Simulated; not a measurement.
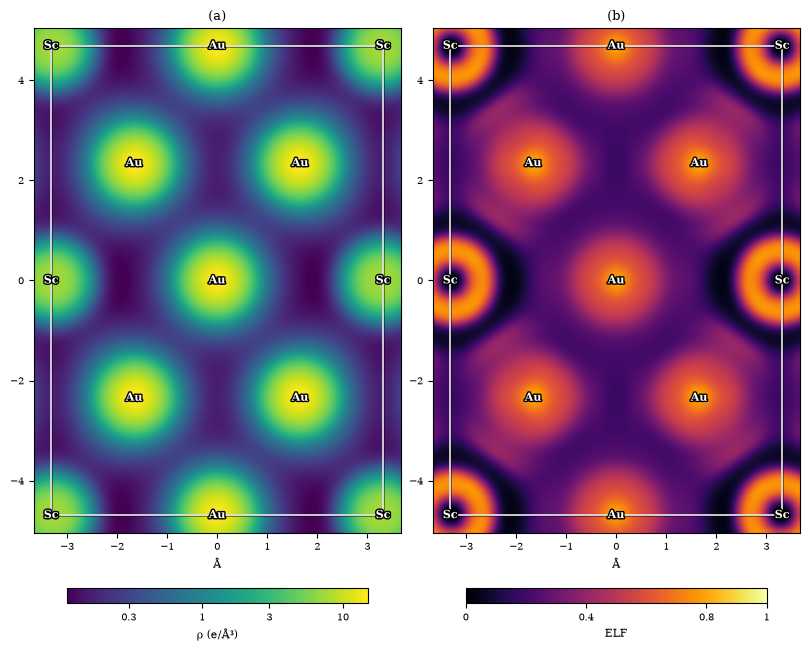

ScAu3. (a) valence charge density (pseudo); (b) ELF on the (101) plane of the conventional cell.

Space group Fm-3m; a structure from a database of computed crystals, not necessarily the ambient phase.

All numbers below come from DFT r2SCAN, plane waves, PAW.

In a PAW calculation such maps are meaningful between the atoms, not at the nuclei.

```xyz
16
Lattice="6.6290 0.0000 0.0000 0.0000 6.6290 0.0000 0.0000 0.0000 6.6290" Properties=species:S:1:pos:R:3 pbc="T T T"
Sc    0.0000    0.0000    0.0000
Sc    3.3145    3.3145    0.0000
Sc    3.3145    0.0000    3.3145
Sc    0.0000    3.3145    3.3145
Au    1.6572    1.6572    1.6572
Au    4.9717    4.9717    1.6572
Au    4.9717    1.6572    4.9717
Au    1.6572    4.9717    4.9717
Au    4.9717    1.6572    1.6572
Au    1.6572    4.9717    1.6572
Au    1.6572    1.6572    4.9717
Au    4.9717    4.9717    4.9717
Au    3.3145    0.0000    0.0000
Au    0.0000    3.3145    0.0000
Au    0.0000    0.0000    3.3145
Au    3.3145    3.3145    3.3145
```

What does the map show?

Atoms in the plane: Sc and Au.
Au–Au (2.87 Å): ρ is about 0.29 e/Å³ halfway; the ELF is about 0.20 at the midpoint; no shared electron pair shows on this line.
Sc–Au (2.87 Å): the density is about 0.25 e/Å³ at the midpoint, with its minimum of 0.21 e/Å³ about 1.3 Å from Sc; the ELF is about 0.35 at the midpoint.
Between the atoms the lowest density in this plane is 0.11 e/Å³.
The features right at Sc and Au lie inside the PAW spheres, where the map follows smoothed inner orbitals and isn't to be read closely.

Time and hardware: the run behind this (4 atoms in its input) took 8.5 s (wall time) on one thread (processor not recorded). The program was a development build.
